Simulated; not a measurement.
# LiF (Fm-3m): Lu_Li, q = +1, part 2 of 2

How does the lattice of LiF (Fm-3m) respond to Lu_Li at charge +1, and which states lie at the filling edge? The model is a cell of 54 host atoms with 1 Li taken out and 1 Lu put in.

Plane-wave PAW DFT, PBEsol; relaxation and single points of a defect supercell at fixed charge in a uniform background.

So far: The starting structure; Relaxing the atoms, PBEsol.

## Step 2: Relaxing the atoms, PBEsol (continued)

Level of this step: plane-wave PAW DFT, PBEsol; relaxation of all atoms of a defect supercell at fixed charge in a uniform background; PAW set soft_1.

The steps of the relaxation:

| step | energy less that of the first step (eV) | largest force component (eV/Å) |
| --- | --- | --- |
| 1 | 0.0000 | 4.2710 |
| 2 | -2.3937 | 1.1981 |
| 3 | -2.9504 | 0.2612 |
| 4 | -3.0603 | 0.1081 |
| 5 | -2.9201 | 0.5030 |
| 6 | -3.0731 | 0.2787 |
| 7 | -3.1038 | 0.0824 |
| 8 | -3.0982 | 0.1452 |
| 9 | -3.1097 | 0.0498 |
| 10 | -3.1077 | 0.0843 |
| 11 | -3.1129 | 0.0266 |
| 12 | -3.1139 | 0.0273 |
| 13 | -3.1112 | 0.0551 |
| 14 | -3.1145 | 0.0156 |

Relaxation steps 5, 8, 10, 13 were tried and not accepted.

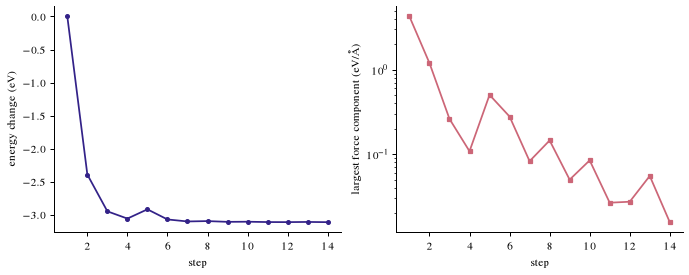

Energy and largest force along the relaxation.

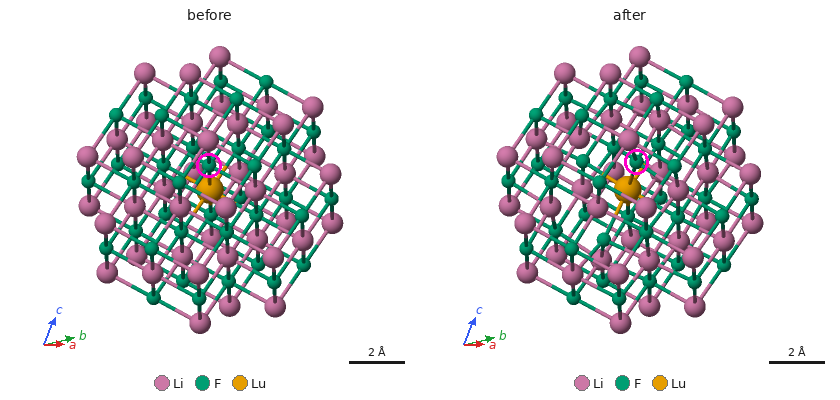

Before and after: the atoms that start within 5 Å of the centre. F46, which moves most, is ringed if it is among them.

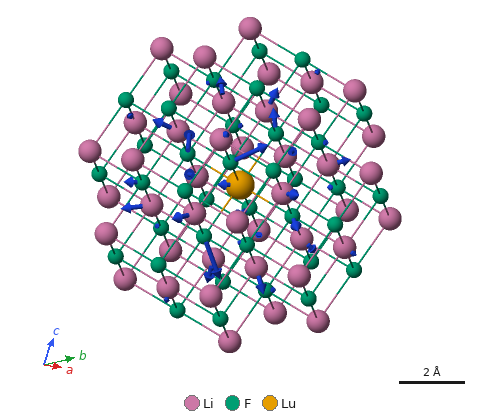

Displacements in the relaxation from the typed sites near the centre, exaggerated, the mean shift taken out; the longest in the cell stands for 0.32 Å.

The atoms that moved most (Å, from the sites as typed, ahead of the random displacement, the mean shift of all atoms taken out):

| atom | dx | dy | dz | length |
| --- | --- | --- | --- | --- |
| F46 | 0.202 | 0.152 | 0.199 | 0.322 |
| F44 | -0.151 | -0.198 | 0.196 | 0.317 |
| F28 | 0.194 | -0.193 | -0.150 | 0.312 |
| Li9 | -0.121 | 0.120 | -0.048 | 0.177 |
| Li47 | -0.046 | 0.119 | -0.120 | 0.175 |
| Li45 | -0.118 | 0.046 | -0.119 | 0.173 |
| F32 | -0.081 | -0.108 | -0.081 | 0.157 |
| F50 | -0.079 | 0.078 | 0.109 | 0.156 |

The largest force component ends at 0.0156 eV/Å, within the tolerance of 0.02 eV/Å. The energy fell by 3.11 eV, counted from the randomly displaced start.

Neighbours of Lu51 at the end:

| atom | distance (Å) |
| --- | --- |
| F44 | 2.123 |
| F28 | 2.123 |
| F46 | 2.124 |
| F50 | 2.174 |
| F34 | 2.175 |
| F32 | 2.176 |
| Li45 | 2.912 |
| Li9 | 2.914 |
| Li47 | 2.914 |

## Step 3: Single point on the relaxed structure

Defect states can disperse in a cell of this size, so the energy is taken again at a 2×2×2 shifted mesh, on the relaxed structure. This run also reports how far each state near the gap is spread, and the spin density at the nuclei.

The sampling is now a 2×2×2 shifted mesh.

qp1_M1.point/input.yaml reads:

```yaml
crystal:
  checkpoint: "../qp1_M1.relax.run"
  host: checkpoint
total_charge: 1
basis:
  ecutwfc: 420
  xc_grid: 2
hamiltonian:
  xc: pbesol
  pseudopotentials: { kind: paw, paw: { folder: soft_1 }, xc_functional: pbe }
kpoints:
  mp_grid: { grid: [2, 2, 2], shift: [0.5, 0.5, 0.5] }
magnetization:
  spin_polarized: true
  initial_magnetization: 1
  spin_locking: { lock_magnetization: hard }
scf:
  occupations: { method: fermi_dirac, width: 0.01 }
  max_iter: 60
output:
  forces: true
  eigenvalues: true
  charged_corrections:
    epsilon: 2.09
    static_epsilon: 9.46
    defect_position: [0.666667, 0.666667, 0.333333]
  eigenstates: { localisation: true }
  populations: true
  efg: {}
checkpoint:
  read: "../qp1_M1.relax.run"
  write: "../qp1_M1.point.run"
  compress: false
  write_wavefunctions: false
  write_every: 100000
```

Command:

```console
dft run input.yaml --threads 4 --pin off --max-ram 7536MiB --backend cpu --events-out ev --progress --plain --runs-dir out
```

Numbers of over 12 decimals in the logs are rounded to 6 here.

Log:

```text
[...]
crystal.checkpoint: the structure is that of <dir>, a `relax` run, at its step 14: its result, under pbesol at a charge of 1 e; 54 atoms read, 0 with a starting moment; crystal.structure_sha256 for this input is
Lu: projections on atomic orbitals take those of the free atom [Kr 4d10] 4f14 5s2 5p6 5d1 6s2, of charge +0.00 (hamiltonian.pseudopotentials.projection_atoms); the dataset's partial waves leave at most 4.6e-5 of an orbital's norm unspanned inside its sphere
Lu: output.efg is read without spin–orbit coupling, which moves field gradients at and beside such atoms by some per cent and up to a factor of two; PAW files take it under magnetization.noncollinear and magnetization.spin_orbit
[...]
Crystal: 54 atoms, lattice volume = 434.138 Å³
Basis set: ecut = 420 eV, 8441 PW (Γ), exchange–correlation on 120×120×120 points (8 copies of the dense FFT grid, shifted against one another)
Bands: 200, of which v1, the nominal top of the filled ones, is band 146 counted from 1 (145 counted from 0)
Symmetry: 1 space group operations
[...]
k-points: 4 of 8 (time reversal used)
[...]
Stability of the state it starts from, as read at its close in the collinear treatment: not read negative (Ritz values of 1 − χ₀K, real part plus size of imaginary part, from 1.0 to 1.1, by its mixing steps under no symmetry); [...]
Starting moments: Σ|m| = 1 μB on 54 of 54 sites; this step starts from the density that it was given
[...]
iter 1 solved again at ethr=1.30e-6 eV; its pass at ethr=3.10e-3 eV (dr2=3.79e-3 eV) is discarded
[...]
SCF iter   8: F=-41589.573465 eV  HF=-41589.573465 eV  |F-HF|=9.10e-9  |Δ(HF+E_count)|=   9.36e-9  Δρ=1.11e-6 (↑1.11e-6 ↓1.03e-6)  dr2=1.35e-8  dr2_m=1.30e-10  M=1.000 μB ∫|m|=1.031 μB  ethr=2.97e-11  ⟨swp⟩=3.0  Hψ=3960  notcnv=0
SCF 1 converged in 8 iterations: F = -41589.573465 eV  dr2 = 1.35e-8
[...]
SCF converged after 8 iterations
[...]
Magnetization: 1.0000 μB (146.0000 up, 145.0000 down)
Absolute magnetization: 1.0288 μB (∫|ρ↑−ρ↓|, with the PAW one-centre terms)
[...]
Per-site moments (μB) at R_I (Å): [(0.000240811, 0.802093), (0.00011927, 0.781609), (0.000557696, 0.801227), [... 51 left out ...]
Free energy (F): -41589.573465 eV
[...]
Internal energy: -41589.573465 eV  (E = F + TS)
E sigma→0 (E₀):  -41589.573465 eV
Fermi energy:    9.781893 (↑ 9.886324, ↓ 6.601128) eV
[...]
--- Forces (eV/Å), atoms counted from 1 ---
  atom   1  Li     0.00137549    -0.00151926    -0.00594833
  atom   2  F     -0.00749824     0.00275253     0.00342074
  [... 18 atoms left out ...]
  atom  21  Li    -0.01200500     0.00992802     0.00183373
  [... 6 atoms left out ...]
  atom  28  F      0.00526442    -0.00898094    -0.02893312
  [... 3 atoms left out ...]
  atom  32  F      0.00648195    -0.02602289     0.00597090
  [... 1 atom left out ...]
  atom  34  F      0.03079501     0.00186679     0.00046438
  [... 2 atoms left out ...]
  atom  37  Li     0.00224867     0.01161545    -0.01210306
  [... 1 atom left out ...]
  atom  39  Li    -0.00833003    -0.00226591    -0.00843464
  [... 4 atoms left out ...]
  atom  44  F     -0.02827769    -0.00483059     0.00286579
  [... 1 atom left out ...]
  atom  46  F     -0.00852418     0.01220628    -0.00548830
  [... 3 atoms left out ...]
  atom  50  F      0.00075683     0.00088929     0.02968817
  atom  51  Lu    -0.00524191     0.01642004    -0.00511629
  [... 3 atoms left out ...]
  max |Σ_I F_I| component: 3.96e-6 eV/Å
--- PAW observables at the nuclei: V_zz in 10²¹ V/m², potentials from the cell's mean, atoms counted from 1 ---
  [... 40 lines on atoms farther from the defect left out ...]
  atom  21  Li V_zz =    +0.088951   η = 0.7754   by run symmetry: allowed
            electrostatic potential = -167.509671 V   contact ρ = 93.000490 e/Å³   contact ρ_s (e/Å³): all electrons +0.021752, valence +0.021585
  [... 12 lines on atoms farther from the defect left out ...]
  atom  28  F  V_zz =    -2.125296   η = 0.4255   by run symmetry: allowed
[...]
atom  32  F  V_zz =    +1.094874   η = 0.9416   by run symmetry: allowed
[...]
atom  34  F  V_zz =    +1.084167   η = 0.9381   by run symmetry: allowed
[...]
atom  37  Li V_zz =    +0.089290   η = 0.7689   by run symmetry: allowed
[...]
atom  39  Li V_zz =    +0.089303   η = 0.7745   by run symmetry: allowed
[...]
atom  44  F  V_zz =    -2.153769   η = 0.4204   by run symmetry: allowed
[...]
atom  46  F  V_zz =    -2.177580   η = 0.4226   by run symmetry: allowed
[...]
atom  50  F  V_zz =    +1.081309   η = 0.9409   by run symmetry: allowed
[...]
atom  51  Lu V_zz =    +0.912667   η = 0.2572   by run symmetry: allowed
[...]
--- Charged-cell corrections in eV (Makov–Payne, q = +1.000 e, ε = 2.090 of the electrons, 9.460 with the ions) ---
[...]
E_corr1          = +1.314032  (monopole, q²α_M/2εL)
  F Makov-Payne    = n/a  (the rows are of the electrons' constant alone; dft place-levels tells what screens the charge)
[...]
--- Band table (eV; the first three rows and the last of 8) ---
[...]
[... further k-points left out ...]
--- Löwdin populations: 54 sites ---
  site symbol       q [e]    m [muB]
     0     Li      2.2155     0.0004
     1      F      7.7179     0.0011
  [... 18 atoms left out ...]
    20     Li      2.2094     0.0048
  [... 6 atoms left out ...]
    27      F      7.5547     0.0137
  [... 3 atoms left out ...]
    31      F      7.5760     0.0120
  [... 1 atom left out ...]
    33      F      7.5758     0.0119
  [... 2 atoms left out ...]
    36     Li      2.2093     0.0048
  [... 1 atom left out ...]
    38     Li      2.2093     0.0047
  [... 4 atoms left out ...]
    43      F      7.5546     0.0138
  [... 1 atom left out ...]
    45      F      7.5551     0.0139
  [... 3 atoms left out ...]
    49      F      7.5753     0.0118
    50     Lu     24.3944     0.6556
  [... 3 atoms left out ...]
  spilling = 0.005374 (of n_electrons = 291.000000)
```

The job ended after 71 s (4 threads of Arm Neoverse V1, shared host; peak memory 2.1 GiB).

In the SCF lines HF is the Harris–Foulkes energy and dr2 the Hartree energy of the density residual, in eV; the loop may stop once dr2 is under the threshold and the program's other checks hold. Hψ counts applications of the Hamiltonian.

Under PBEsol at a 2×2×2 shifted mesh the largest force component on this structure is 0.03 eV/Å.

From eigenstates.tsv, first k-point; energies on the run's zero. The participation number counts the atoms that a state is spread over, of 54; bands count from 0.

| spin | band | energy (eV) | occupation | participation | largest share on | share |
| --- | --- | --- | --- | --- | --- | --- |
| down | 139 | 2.619 | 1.00 | 1.1 | Lu51 | 0.95 |
| down | 140 | 2.672 | 1.00 | 1.1 | Lu51 | 0.96 |
| down | 141 | 2.676 | 1.00 | 1.1 | Lu51 | 0.96 |
| down | 142 | 2.772 | 1.00 | 1.2 | Lu51 | 0.91 |
| down | 143 | 2.784 | 1.00 | 1.3 | Lu51 | 0.89 |
| down | 144 | 2.873 | 1.00 | 1.2 | Lu51 | 0.90 |
| down | 145 | 10.316 | 0.00 | 13.8 | Lu51 | 0.21 |
| down | 146 | 10.784 | 0.00 | 3.4 | Lu51 | 0.52 |
| down | 147 | 10.814 | 0.00 | 3.3 | Lu51 | 0.54 |
| down | 148 | 11.420 | 0.00 | 8.3 | Lu51 | 0.33 |
| down | 149 | 12.122 | 0.00 | 40.9 | Lu51 | 0.08 |
| up | 140 | 2.633 | 1.00 | 1.1 | Lu51 | 0.96 |
| up | 141 | 2.635 | 1.00 | 1.1 | Lu51 | 0.96 |
| up | 142 | 2.757 | 1.00 | 1.2 | Lu51 | 0.91 |
| up | 143 | 2.769 | 1.00 | 1.3 | Lu51 | 0.89 |
| up | 144 | 2.821 | 1.00 | 1.3 | Lu51 | 0.89 |
| up | 145 | 9.166 | 1.00 | 7.1 | Lu51 | 0.33 |
| up | 146 | 10.542 | 0.00 | 3.5 | Lu51 | 0.52 |
| up | 147 | 10.570 | 0.00 | 3.3 | Lu51 | 0.53 |
| up | 148 | 11.145 | 0.00 | 15.6 | Lu51 | 0.22 |
| up | 149 | 11.865 | 0.00 | 23.8 | Lu51 | 0.11 |
| up | 150 | 12.184 | 0.00 | 44.6 | F32 | 0.04 |

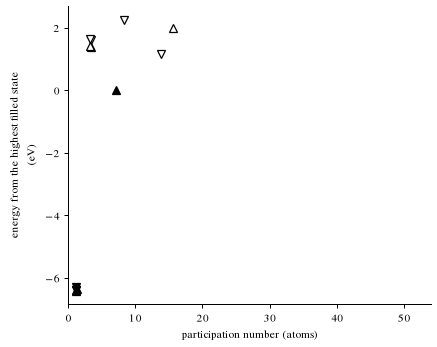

States next to the filling edge at the first k-point: energy against spread. Filled marks are occupied, open marks empty; triangles up and down are the spins.

Under PBEsol at the first k-point of a 2×2×2 shifted mesh, the highest filled state is spin up, spread over 7 of 54 atoms, and the lowest empty one, 1.15 eV above it, is spin down, spread over 14 of 54 atoms.

Löwdin populations of the atoms near the centre, and their excess over far atoms of the same element, which can also hold differences between inequivalent host sites (the log counts sites from 0):

| atom | distance from the centre (Å) | electrons | excess |
| --- | --- | --- | --- |
| Lu51 | 0.11 | 24.394 | - |
| F50 | 2.11 | 7.575 | -0.143 |
| F32 | 2.11 | 7.576 | -0.142 |
| F34 | 2.12 | 7.576 | -0.142 |
| F44 | 2.17 | 7.555 | -0.163 |
| F28 | 2.18 | 7.555 | -0.163 |
| F46 | 2.18 | 7.555 | -0.163 |
| Li37 | 2.94 | 2.209 | -0.007 |

The largest moments in the atoms' spheres: Lu51 0.13, F40 0.02, F46 0.02, F44 0.02, F28 0.02, Li9 0.01 μB.

Contact couplings A = (2/3) μ0 ge μB gN μN ρs / (2S h), for each element's most abundant magnetic isotope:

| atom | isotope | distance from the centre (Å) | contact spin density (e/Å³) | A (MHz) |
| --- | --- | --- | --- | --- |
| Lu51 | 175Lu | 0.11 | 25.4 | 1917.8 |
| F40 | 19F | 3.59 | 0.939 | 585.4 |
| F46 | 19F | 2.18 | 0.617 | 384.5 |
| F44 | 19F | 2.17 | 0.615 | 383.6 |
| F28 | 19F | 2.18 | 0.613 | 381.9 |
| F32 | 19F | 2.11 | 0.407 | 254.1 |
| F34 | 19F | 2.12 | 0.407 | 253.6 |
| F50 | 19F | 2.11 | 0.406 | 253.3 |
| F20 | 19F | 3.42 | 0.165 | 102.9 |
| Li9 | 7Li | 3.01 | 0.142 | 36.6 |

From the caveats of place-levels on the PBEsol run of this state at a 2×2×2 shifted mesh, each cut to its opening words:

- charge +1 (1 μB): it parts from the run at its places by a charge that spreads by about 1.9 Å along one vector (1.2 Å or more is wide), by its potential at epsilon 2.09, taken [...]
- charge +1 (1 μB): its alignment with the host at atomic sites is doubtful: the cell is too small to show whether the defect's potential has decayed: take a larger one

## Step 4: What came out

```
charge                                                                 : +1
total moment                                                           : 1.00 μB, locked in the input
energy gained in the first finished relaxation of this state as set up : 3.11 eV, from the randomly displaced start
largest displacement from the ideal sites                              : 0.32 Å
neighbours of Lu51                                                     : F 2.12, F 2.12, F 2.12, F 2.17, F 2.17, F 2.18 Å
move of Lu51 off its site                                              : 0.11 Å
highest filled state at the first k-point                              : spin up, spread over 7 of 54 atoms
lowest empty state at the first k-point                                : 1.15 eV above it, spin down, spread over 14 of 54 atoms
```

At charge +1 the cell relaxes by 3.11 eV from its start (a figure that depends in part on that start) in its first finished relaxation; after the last one (PBEsol) atoms stand up to 0.32 Å from the ideal sites; at the first k-point the highest filled state is spread over 7 of 54 atoms and the lowest empty one lies 1.15 eV above it. place-levels (PBEsol) holds charge +1 at 1 μB, and puts (+2/+1) at 6.95 eV and (+1/0) at 7.70 eV above the valence top, with a gap of 9.06 eV. The energy fell by 3.114 eV from the randomly displaced start; against the sites as typed, F46 ends farthest off, by 0.32 Å, once the mean shift is taken out. Against a neutral run at the same places, place-levels reads the difference in charge as wide (1.89 Å where it is widest against the cell, wide from 1.20 Å); the carrier so read can be that of either run. Limits: the images are only 8.5 Å apart; PBEsol makes the gap too small and tends to spread out bound carriers; spin–orbit coupling, which can matter with heavy atoms, is left out.

[Logs are printed without paths, hosts, clocks, repeated set-up lines and the standing remarks that a program may print on its own settings, such as how far it seeks lower states.]

[Hosts, paths, dates, database ids (printed as entryN), source tags and the programs' standing remarks are cut or masked in the printed files.]

[A defect's name tells the site on which it was built; relaxed atoms can leave that site.]

[For some hosts the program warned that the k-mesh of the response run may be too coarse for force constants and the static dielectric constant; such warnings are not shown here.]
